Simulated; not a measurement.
# Which line is the isotropic one? ³¹P in LiMnP₂O₇

LiMnP₂O₇, monoclinic, space group Cc (No. 9). Its Mn ions each carry a spin of 2, and some of their spin density reaches the other nuclei. That density was computed with PBEsol (U = 5 eV on Mn), relaxed atoms and all moments parallel, and scaled down to the polarisation that a field gives above the ordering temperature, as S(S + 1)/(T − θ), with θ set to zero, which leaves the size of the shifts rough. The spread of the sidebands comes from the dipole fields of the ions. The spectra are drawn for 4.7 T (81.1 MHz) and 320 K, with lines of a set width; real ones are often much broader and then run together.

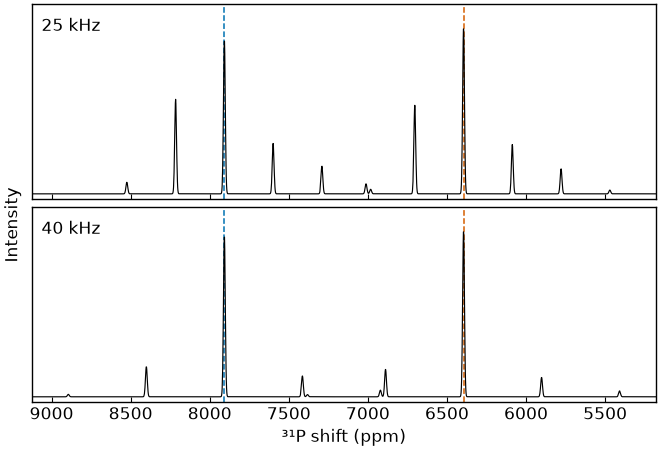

The isotropic lines stand at 7908 ppm (P(1)) and 6395 ppm (P(2)) (dashed) in both spectra. All others are sidebands, 308 ppm apart at 25 kHz and 493 ppm at 40 kHz, so they move when the rate changes and give themselves away. Faster spinning also leaves fewer of them. Orbital shifts and those from an anisotropic g aren't included. The structure is taken as given: this run doesn't tell whether it is the form that the compound takes at room conditions.

Run time: 96 s on 4 threads of Arm Neoverse V1, shared host (SCF and fields at the nuclei, PBEsol+U, spin-polarised, LiMnP2O7, 22 atoms, k-mesh 5×5×3, cutoff 420 eV).
